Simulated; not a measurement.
# Second-order quadrupolar lines: ⁷¹Ga in GaN

GaN, hexagonal, space group P6₃mc (No. 186). The field gradients at the nuclei come from a PBE calculation by the program. ⁷¹Ga has spin 3/2. Drawn is its central transition under fast spinning, to second order in the quadrupolar coupling, with 0.25 ppm of broadening; dotted lines mark the isotropic shift.

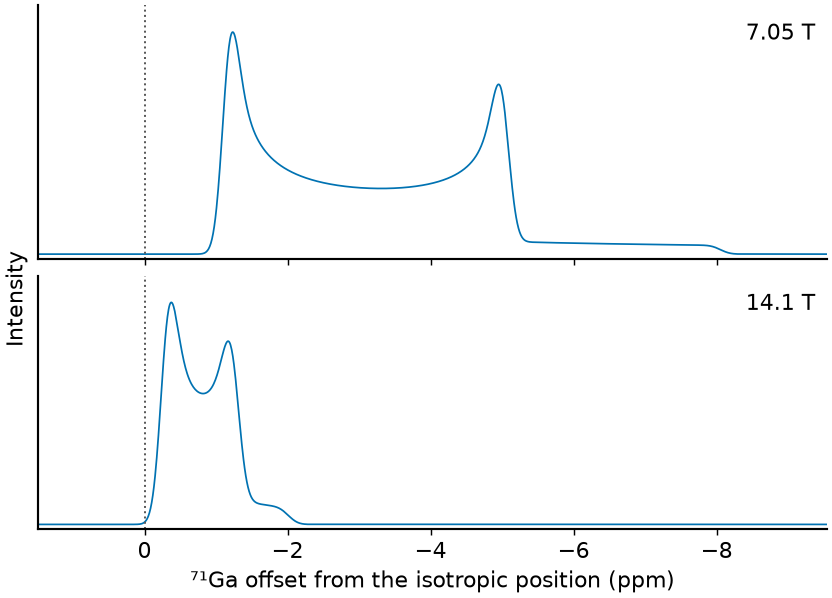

| site | neighbours | atoms in the computed cell | C_Q (MHz) | η |
| --- | --- | --- | --- | --- |
| Ga | four N at 1.94 Å | 2 | 1.04 | 0.00 |

The steps and horns of the line aren't separate sites; they belong to crystallites turned differently against the field. The second-order effect pulls the line to the right of its isotropic position, the centre of gravity of Ga by 3.2 ppm at 7.05 T and by 0.8 ppm at 14.1 T. In ppm it falls with the square of the field, so the line also narrows by the same factor, 4.0.

The run (SCF and fields at the nuclei, PBE, GaN, 4 atoms, k-mesh 10×10×6, cutoff 420 eV) took 3.2 s on 4 threads of Arm Neoverse V1, shared host.
